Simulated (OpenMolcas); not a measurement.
# Dy³⁺ among point charges: CASSCF levels and susceptibility

Aim: the splitting of the states of Dy³⁺ in the field of 6 point charges, its lowest levels with spin-orbit coupling and its magnetic susceptibility.

The numbers are computed with OpenMolcas 26.06 (state-averaged CASSCF, spin-orbit coupling by RASSI with atomic mean-field integrals), except any that are marked as measured or tabulated.

### 1 Starting point

```
Species                           : Dy³⁺ (dysprosium, Z = 66, 63 electrons)
Basis                             : ANO-RCC-VDZP [7s6p4d2f1g], 68 functions
Scalar Hamiltonian                : DKH2, point nucleus
Inactive shells                   : 1s 2s 2p 3s 3p 3d 4s 4p 4d 5s 5p
Active space                      : 9 electrons in 7 orbitals (4f)
Some configurations of this space : 4f9
Orbitals                          : optimised for the highest spin of each parity, averaged over all roots
```

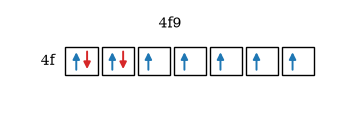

The shells outside the core, filled by Hund's rule for the drawing.

The ion sits among 6 point charges of -0.5 e arranged as a trigonal prism (D3h), 2.37 Å from the ion, with a polar angle of 42.2° against the regular 49.1°.

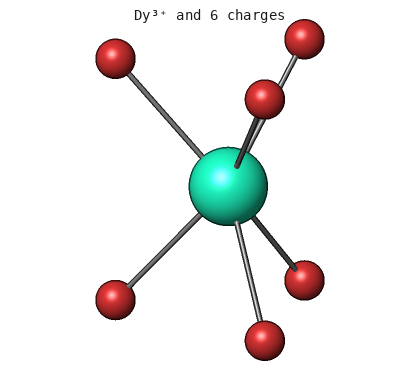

The ion and the point charges (red).

The work runs as a chain of OpenMolcas steps in one folder; each step below is one input file. Labels, J, g values, rates, χT and fits are worked out afterwards by a script from the matrices that RASSI stores.

### 2 One- and two-electron integrals

The input, a.inp:

```
&GATEWAY
Coord
1

Dy 0.0 0.0 0.0
Basis=ANO-RCC-VDZP
Group=NoSym
NoMove
AngMom=0.0 0.0 0.0
AMFI
XField
6 Angstrom 0
1.592774 0.000000 1.754984 -0.500000
-0.796387 1.379383 1.754984 -0.500000
-0.796387 -1.379383 1.754984 -0.500000
1.592774 0.000000 -1.754984 -0.500000
-0.796387 1.379383 -1.754984 -0.500000
-0.796387 -1.379383 -1.754984 -0.500000
&SEWARD
```

Started as:

```console
> OMP_NUM_THREADS=1 MOLCAS_MEM=2252 MOLCAS_PROJECT=a pymolcas a.inp > a.log
```

Log:

```text
Basis set label: DY.ANO-RCC...7S6P4D2F1G.

      Electronic valence basis set:
      ------------------
      Associated Effective Charge  66.000000 au
      Associated Actual Charge     66.000000 au
      Nuclear Model: Point charge

      Shell  nPrim  nBasis  Cartesian Spherical Contaminant
         s      25       7        X
         p      22       6        X
         d      15       4                 X
         f      11       2                 X
         g       4       1                 X
                  Relativistic Douglas-Kroll-Hess integrals:
                    - DKH order of Hamiltonian: 2
                    - DKH order of Properties : 0
                  Atomic mean-field integrals
```

### 3 Reference wave functions, sextets, 21 roots

The input, a.inp:

```
&RASSCF
FileOrb=start.orb
Symmetry=1
Spin=6
nActEl=9 0 0
Inactive=27
Ras2=7
CIRoot=21 21 1
SDav=21
CIMx=300
Iter=120 100
PrWF=0.3
OrbListing=Nothing
MaxOrb=0
>>> COPY $Project.JobIph JOB001
```

Started as:

```console
> OMP_NUM_THREADS=1 MOLCAS_MEM=2252 MOLCAS_PROJECT=a pymolcas a.inp > a.log
```

start.orb holds the contracted functions of the basis, ordered by shell, or the orbitals of the step before.

Log, shortened:

```text
[...]
      Number of active orbitals                  7
[...]
      Spin quantum number                      2.5
[...]
      Active orbitals                            7
[...]
      Number of CSFs                            21
      Number of root(s) required                21
[...]
      Convergence after 10 iterations
[...]
      Natural orbitals and occupation numbers for root  1
      sym 1:   1.500546   1.500546   1.000000   1.000000   1.499453   1.000000   1.499453
      Natural orbitals and occupation numbers for root  2
      sym 1:   1.500546   1.499453   1.000000   1.000000   1.500546   1.000000   1.499453
      Natural orbitals and occupation numbers for root  3
      sym 1:   1.502026   1.000005   1.497969   1.000000   1.502026   1.000005   1.497969
::    RASSCF root number  1 Total energy: -12147.08430979
::    RASSCF root number  2 Total energy: -12147.08430979
::    RASSCF root number  3 Total energy: -12147.08322981
[...]
::    RASSCF root number 18 Total energy: -12147.04759339
::    RASSCF root number 19 Total energy: -12146.92637333
::    RASSCF root number 20 Total energy: -12146.92224843
::    RASSCF root number 21 Total energy: -12146.92224843
```

### 4 Reference wave functions, quartets, 162 roots

The input, a.inp:

```
&RASSCF
FileOrb=start.orb
Symmetry=1
Spin=4
nActEl=9 0 0
Inactive=27
Ras2=7
CIRoot=162 162 1
SDav=224
CIMx=300
Iter=120 100
PrWF=0.3
OrbListing=Nothing
MaxOrb=0
CIOnly
>>> COPY $Project.JobIph JOB002
```

Log, shortened:

```text
[...]
      Number of active orbitals                  7
[...]
      Spin quantum number                      1.5
[...]
      Active orbitals                            7
[...]
      Number of CSFs                           224
      Number of root(s) required               162
[...]
      Natural orbitals and occupation numbers for root  1
      sym 1:   1.376733   1.449364   1.167498   1.014608   1.449364   1.167498   1.374936
      Natural orbitals and occupation numbers for root  2
      sym 1:   1.376406   1.449364   1.167497   1.014608   1.449364   1.167497   1.375262
      Natural orbitals and occupation numbers for root  3
      sym 1:   1.418957   1.182709   1.245652   1.306370   1.183321   1.245652   1.417339
::    RASSCF root number  1 Total energy: -12146.97031202
::    RASSCF root number  2 Total energy: -12146.97031202
::    RASSCF root number  3 Total energy: -12146.96995237
[...]
::    RASSCF root number 27 Total energy: -12146.96787573
::    RASSCF root number 28 Total energy: -12146.96784921
::    RASSCF root number 29 Total energy: -12146.96784921
::    RASSCF root number 30 Total energy: -12146.96772616
```

CIOnly: the orbitals of an earlier block are kept, and only the CI is solved.

### 5 Reference wave functions, doublets, 162 roots

The input, a.inp:

```
&RASSCF
FileOrb=start.orb
Symmetry=1
Spin=2
nActEl=9 0 0
Inactive=27
Ras2=7
CIRoot=162 162 1
SDav=490
CIMx=300
Iter=120 100
PrWF=0.3
OrbListing=Nothing
MaxOrb=0
CIOnly
>>> COPY $Project.JobIph JOB003
```

Log, shortened:

```text
[...]
      Number of active orbitals                  7
[...]
      Spin quantum number                      0.5
[...]
      Active orbitals                            7
[...]
      Number of CSFs                           490
      Number of root(s) required               162
[...]
      Natural orbitals and occupation numbers for root  1
      sym 1:   1.312118   1.323145   1.058683   1.614583   1.058775   1.323145   1.309551
      Natural orbitals and occupation numbers for root  2
      sym 1:   1.312118   1.323145   1.058775   1.614583   1.058683   1.323145   1.309551
      Natural orbitals and occupation numbers for root  3
      sym 1:   1.363455   1.185012   1.170168   1.572520   1.185012   1.170168   1.353664
::    RASSCF root number  1 Total energy: -12146.91286748
::    RASSCF root number  2 Total energy: -12146.91286748
::    RASSCF root number  3 Total energy: -12146.91285709
[...]
::    RASSCF root number 27 Total energy: -12146.90486859
::    RASSCF root number 28 Total energy: -12146.90473049
::    RASSCF root number 29 Total energy: -12146.90473049
::    RASSCF root number 30 Total energy: -12146.90464117
```

CIOnly: the orbitals of an earlier block are kept, and only the CI is solved.

### 6 State interaction with spin-orbit coupling

The input, a.inp:

```
&RASSI
NrOfJobIphs=3 21 108 40
1 2 3 4 5 6 7 8 9 10 11 12 13 14 15 16 17 18 19 20 21
1 2 3 4 5 6 7 8 9 10 11 12 13 14 15 16 17 18 19 20 21 22 23 24 25 26 27
28 29 30 31 32 33 34 35 36 37 38 39 40 41 42 43 44 45 46 47 48 49 50 51
52 53 54 55 56 57 58 59 60 61 62 63 64 65 66 67 68 69 70 71 72 73 74 75
76 77 78 79 80 81 82 83 84 85 86 87 88 89 90 91 92 93 94 95 96 97 98 99
100 101 102 103 104 105 106 107 108
1 2 3 4 5 6 7 8 9 10 11 12 13 14 15 16 17 18 19 20 21 22 23 24 25 26 27
28 29 30 31 32 33 34 35 36 37 38 39 40
IphNames
JOB001
JOB002
JOB003
EJob
SpinOrbit
DIPRint=1.0
SOCoupling=1000.0
Subsets=2
Property=9
'ANGMOM' 1 'ANGMOM' 2 'ANGMOM' 3 'MLTPL  1' 1 'MLTPL  1' 2 'MLTPL  1' 3
'AMFI' 1 'AMFI' 2 'AMFI' 3
SOProperty=3
'ANGMOM' 1 'ANGMOM' 2 'ANGMOM' 3
```

Started as:

```console
> OMP_NUM_THREADS=1 MOLCAS_MEM=2252 MOLCAS_PROJECT=a pymolcas a.inp > a.log
```

Log:

```text
SPIN-FREE ENERGIES:
  (Shifted by EMIN (a.u.) =     -12147.0843097862)

 SF State       Relative EMIN(au)   Rel lowest level(eV)    D:o, cm**(-1)      L_eff

     1             0.0000000000        0.0000000000              0.0000         5.0
     2             0.0000000000        0.0000000000              0.0000         5.0
     3             0.0010799805        0.0293877665            237.0283         5.0
     4             0.0010799805        0.0293877665            237.0283         5.0
     5             0.0019953706        0.0542968005            437.9332         5.0
     6             0.0020075883        0.0546292600            440.6147         5.0
     7             0.0028207549        0.0767566516            619.0841         5.0
     8             0.0028207549        0.0767566516            619.0841         5.0
     9             0.0033958836        0.0924067016            745.3103         5.0
    10             0.0033958836        0.0924067016            745.3103         5.0
    11             0.0036031202        0.0980458954            790.7935         5.0
    12             0.0356689113        0.9706005233           7828.4212         3.0
    13             0.0357177814        0.9719303455           7839.1469         3.0
    14             0.0357177814        0.9719303455           7839.1469         3.0
    15             0.0359944317        0.9794583833           7899.8646         3.0
    16             0.0359944317        0.9794583833           7899.8646         3.0
    17             0.0367108233        0.9989523932           8057.0944         3.0
    18             0.0367163963        0.9991040408           8058.3175         3.0
    22             0.1139977657        3.1020372333          25019.6176         6.0
    23             0.1139977691        3.1020373270          25019.6184         6.0
    24             0.1143574165        3.1118238303          25098.5518         6.0
    25             0.1143574165        3.1118238303          25098.5518         6.0
    26             0.1147624690        3.1228458717          25187.4506         6.0
    27             0.1147624690        3.1228458717          25187.4506         6.0
    28             0.1151451914        3.1332602777          25271.4484         6.0
    29             0.1151470038        3.1333095964          25271.8462         6.0
    30             0.1154756222        3.1422517567          25343.9696         6.0
    31             0.1154756222        3.1422517567          25343.9696         6.0
    32             0.1157011691        3.1483892008          25393.4714         6.0
    33             0.1157011691        3.1483892008          25393.4714         6.0
    34             0.1157802734        3.1505417390          25410.8328         6.0
    35             0.1160826786        3.1587706037          25477.2031         3.2
    36             0.1160826786        3.1587706037          25477.2031         3.2
    37             0.1161404851        3.1603436001          25489.8902         3.2
    38             0.1161493018        3.1605835136          25491.8252         3.2
    39             0.1162638913        3.1637016535          25516.9747         8.9
    40             0.1162693964        3.1638514547          25518.1829         8.2
    41             0.1162693964        3.1638514547          25518.1829         8.2
    42             0.1163207862        3.1652498420          25529.4617         8.9
    43             0.1163207862        3.1652498420          25529.4617         8.9
Eigenvalues of complex Hamiltonian:
   -----------------------------------
  (Shifted by EMIN (a.u.) =     -12147.0843097862)

 SO State       Relative EMIN(au)   Rel lowest level(eV)    D:o, cm**(-1)     J-value

     1            -0.0292379023        0.0000000000              0.0000         2.3
     2            -0.0292379023        0.0000000000              0.0000         2.3
     3            -0.0285537375        0.0186170739            150.1568         4.2
     4            -0.0285537375        0.0186170739            150.1568         4.2
     5            -0.0279208618        0.0358384970            289.0570         5.3
     6            -0.0279208618        0.0358384970            289.0570         5.3
     7            -0.0273344995        0.0517942296            417.7486         6.1
     8            -0.0273344995        0.0517942296            417.7486         6.1
     9            -0.0268110906        0.0660369099            532.6236         6.7
    10            -0.0268110906        0.0660369099            532.6236         6.7
    11            -0.0263784406        0.0778099163            627.5793         7.1
    12            -0.0263784406        0.0778099163            627.5793         7.1
    13            -0.0260675357        0.0862700708            695.8150         7.4
    14            -0.0260675357        0.0862700708            695.8150         7.4
    15            -0.0259045488        0.0907051697            731.5865         7.5
    16            -0.0259045488        0.0907051697            731.5865         7.5
    17            -0.0126722624        0.4507740273           3635.7377         2.1
    18            -0.0126722624        0.4507740273           3635.7377         2.1
    19            -0.0120187590        0.4685567603           3779.1651         3.8
    20            -0.0120187590        0.4685567603           3779.1651         3.8
    21            -0.0113917310        0.4856190616           3916.7819         4.9
    22            -0.0113917310        0.4856190616           3916.7819         4.9
    23            -0.0108569356        0.5001715856           4034.1559         5.6
    24            -0.0108569356        0.5001715856           4034.1559         5.6
    25            -0.0104402758        0.5115094769           4125.6022         6.0
    26            -0.0104402758        0.5115094769           4125.6022         6.0
    27            -0.0101544049        0.5192884205           4188.3436         6.3
    28            -0.0101544049        0.5192884205           4188.3436         6.3
    29            -0.0100085370        0.5232576856           4220.3579         6.5
    30            -0.0100085370        0.5232576856           4220.3579         6.5
    31            -0.0007445627        0.7753432710           6253.5652         1.9
    32            -0.0007445627        0.7753432710           6253.5652         1.9
    33            -0.0000629908        0.7938897870           6403.1530         3.5
    34            -0.0000629908        0.7938897870           6403.1530         3.5
    35             0.0005410025        0.8103252808           6535.7142         4.4
    36             0.0005410025        0.8103252808           6535.7142         4.4
    37             0.0010060885        0.8229809167           6637.7887         4.9
    38             0.0010060885        0.8229809167           6637.7887         4.9
    39             0.0013116310        0.8312951507           6704.8476         5.3
    40             0.0013116310        0.8312951507           6704.8476         5.3
    41             0.0014620110        0.8353871982           6737.8522         5.5
Weights of the five most important spin-orbit-free states for each spin-orbit state.

 SO State  Total energy (au)           Spin-free states, spin, and weights
 -------------------------------------------------------------------------------------------------------
    1        -0.029238       2 2.5  0.4746    1 2.5  0.4746   23 1.5  0.0246   22 1.5  0.0246  148 0.5  0.0006
    2        -0.029238       2 2.5  0.4746    1 2.5  0.4746   23 1.5  0.0246   22 1.5  0.0246  147 0.5  0.0006
    3        -0.028554       4 2.5  0.3016    3 2.5  0.3016    1 2.5  0.1729    2 2.5  0.1729   24 1.5  0.0193
    4        -0.028554       4 2.5  0.3016    3 2.5  0.3016    1 2.5  0.1729    2 2.5  0.1729   24 1.5  0.0193
    5        -0.027921       3 2.5  0.2337    4 2.5  0.2337    5 2.5  0.1872    6 2.5  0.1870    1 2.5  0.0536
    6        -0.027921       3 2.5  0.2337    4 2.5  0.2337    5 2.5  0.1872    6 2.5  0.1870    2 2.5  0.0536
    7        -0.027334       5 2.5  0.2330    6 2.5  0.2322    3 2.5  0.1164    4 2.5  0.1164    7 2.5  0.1120
    8        -0.027334       5 2.5  0.2330    6 2.5  0.2322    3 2.5  0.1164    4 2.5  0.1164    7 2.5  0.1120
    9        -0.026811       7 2.5  0.1998    8 2.5  0.1998    5 2.5  0.1674    6 2.5  0.1642    9 2.5  0.0648
   10        -0.026811       7 2.5  0.1998    8 2.5  0.1998    5 2.5  0.1674    6 2.5  0.1642    9 2.5  0.0648
   11        -0.026378       7 2.5  0.1921    8 2.5  0.1921    9 2.5  0.1564   10 2.5  0.1564    6 2.5  0.0809
   12        -0.026378       7 2.5  0.1921    8 2.5  0.1921    9 2.5  0.1564   10 2.5  0.1564    6 2.5  0.0809
```

These steps: 73 s of run time, 1 thread, shared host.

Spin-free states, with their symmetry labels:

| state | degeneracy | E (cm-1) | free-ion L (%) |
| --- | --- | --- | --- |
| 6E | 2 | 0 | H (100) |
| 6E | 2 | 237 | H (100) |
| 6A1 | 1 | 438 | H (100) |
| 6A2 | 1 | 441 | H (100) |
| 6E | 2 | 619 | H (100) |
| 6E | 2 | 745 | H (100) |
| 6A2 | 1 | 791 | H (100) |
| 6A2 | 1 | 7828 | F (100) |
| 6E | 2 | 7839 | F (100) |
| 6E | 2 | 7900 | F (100) |
| 6A1 | 1 | 8057 | F (100) |
| 6A2 | 1 | 8058 | F (100) |
| quartet | 2 | 25020 | I (100) |
| 4E | 2 | 25099 | I (100) |
| 4E | 2 | 25187 | I (100) |
| quartet | 2 | 25272 | I (99) |
| 4E | 2 | 25344 | I (98) |
| 4E | 2 | 25393 | I (99) |
| 4A1 | 1 | 25411 | I (100) |
| 4E | 2 | 25477 | F (96) |
| 4A2 | 1 | 25490 | F (94) |
| 4A1 | 1 | 25492 | F (94) |
| 4A2 | 1 | 25517 | M (98) |
| 4E | 2 | 25518 | M (81) |

With spin-orbit coupling:

```tsv
E (cm-1)	Degeneracy	Label	2S+1	J	abs mJ (%)	g
0.0	2	E3/2	6	7.50	15/2 (100)	0.00 0.00 19.91
150.2	2	E1/2	6	7.50	13/2 (100)	0.00 0.00 17.19
289.1	2	E1/2	6	7.50	11/2 (100)	0.00 0.00 14.50
417.7	2	E3/2	6	7.50	9/2 (100)	0.00 0.00 11.81
532.6	2	E1/2	6	7.50	7/2 (100)	0.13 0.13 9.15
627.6	2	E1/2	6	7.50	5/2 (100)	0.13 0.13 6.51
695.8	2	E3/2	6	7.50	3/2 (100)	0.00 0.00 3.90
731.6	2	E1/2	6	7.50	1/2 (100)	1.30 10.60 10.60
3636	2	E1/2	6	6.50	13/2 (100)	0.00 0.00 16.67
3779	2	E1/2	6	6.50	11/2 (100)	0.00 0.00 14.00
3917	2	E3/2	6	6.50	9/2 (100)	0.00 0.00 11.36
4034	2	E1/2	6	6.50	7/2 (100)	0.04 0.04 8.77
4126	2	E1/2	6	6.50	5/2 (100)	0.04 0.04 6.22
4188	2	E3/2	6	6.50	3/2 (100)	0.00 0.00 3.71
4220	2	E1/2	6	6.50	1/2 (100)	1.23 8.89 8.89
6254	2	E1/2	6	5.50	11/2 (100)	0.00 0.00 13.39
6403	2	E3/2	6	5.50	9/2 (100)	0.00 0.00 10.76
6536	2	E1/2	6	5.49	7/2 (100)	0.05 0.05 8.23
6638	2	E1/2	6	5.49	5/2 (100)	0.05 0.05 5.79
6705	2	E3/2	6	5.49	3/2 (100)	0.00 0.00 3.44
6738	2	E1/2	6	5.50	1/2 (100)	1.14 7.10 7.10
8281	2	E3/2	6	4.51	9/2 (100)	0.00 0.00 9.99
8431	2	E1/2	6	4.49	7/2 (100)	0.04 0.04 7.46
8556	2	E1/2	6	4.49	5/2 (100)	0.04 0.04 5.12
```

The table of states holds 24 of 101 computed; the rest, higher up, is left out. Labels of spin-orbit levels are those of the rotation subgroup (D3 for D3h). Principal g values are given for doublets only; a zero marks a field direction without first-order Zeeman splitting.

Powder χT (cm³ K/mol): 12.42 at 2 K, 12.47 at 5 K, 12.54 at 10 K, 12.70 at 20 K, 13.13 at 50 K, 13.53 at 100 K, 13.73 at 150 K, 13.83 at 200 K, 13.90 at 250 K, 13.94 at 300 K.

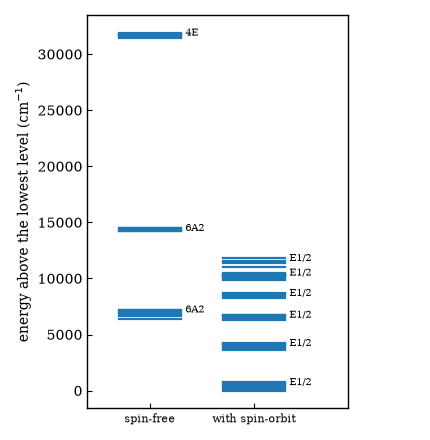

The states in the field without (left) and with (right) spin-orbit coupling.

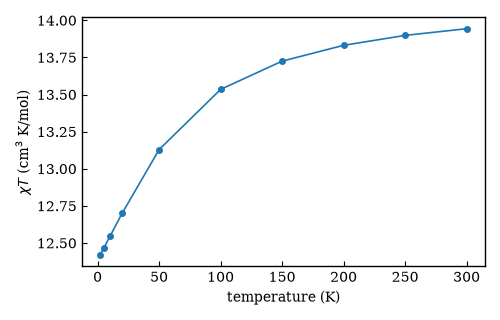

χT against temperature.

Stevens parameters of the J = 15/2 multiplet, 732 cm⁻¹ wide (cm⁻¹): B20 = -4.371e+00, B40 = 1.925e-03, B60 = -3.498e-06, B66 = 5.509e-06.

Orbitals of the lowest block (energies include the constant potential of the surroundings):

| shell | space | energy (hartree) | mean occupation | ⟨r²⟩ (bohr²) |
| --- | --- | --- | --- | --- |
| 1s | inactive | -1984.2971 | 2.000 | 0.000576 |
| 2s | inactive | -335.6073 | 2.000 | 0.00943 |
| 2p | inactive | -298.4188 | 6.000 | 0.00764 |
| 3s | inactive | -77.0897 | 2.000 | 0.0624 |
| 3p | inactive | -65.3686 | 6.000 | 0.0626 |
| 3d | inactive | -49.9149 | 10.000 | 0.0527 |
| 4s | inactive | -16.6173 | 2.000 | 0.317 |
| 4p | inactive | -12.6419 | 6.000 | 0.357 |
| 4d | inactive | -7.0291 | 10.000 | 0.432 |
| 4f | RAS2 |  | 9.000 | 0.790 |
| 5s | inactive | -2.6264 | 2.000 | 1.91 |
| 5p | inactive | -1.5486 | 6.000 | 2.53 |

### 7 Outcome

| quantity | value |
| --- | --- |
| method | CASSCF |
| spin-free ground state | 6E, 2-fold in its orbital part |
| first state of the same spin within the active space | 6E at 237 cm⁻¹ |
| lowest level | 2-fold E3/2, g = 0.00, 0.00, 19.91 |
| next level | 150.2 cm⁻¹ |
| χT at 300 K | 13.94 cm³ K/mol |
| effective moment at 300 K | 10.56 μB |

**Reading.** The spin-free ground state (6E) comes to 100 % from free-ion H terms and keeps the highest spin of the shell. The quartets, doublets rest on orbitals optimised for another spin in at least one step, which raises them against the optimised states. Not all states of the active space went into the spin-orbit step. High states of lower spin are left out of the spin-orbit mixing, and CASSCF puts spin-flip levels too high. Point charges carry no covalency, so the field is a model and not that of real ligands.

Cost: the OpenMolcas run behind this needed 73 s of wall time on one thread (processor not recorded).
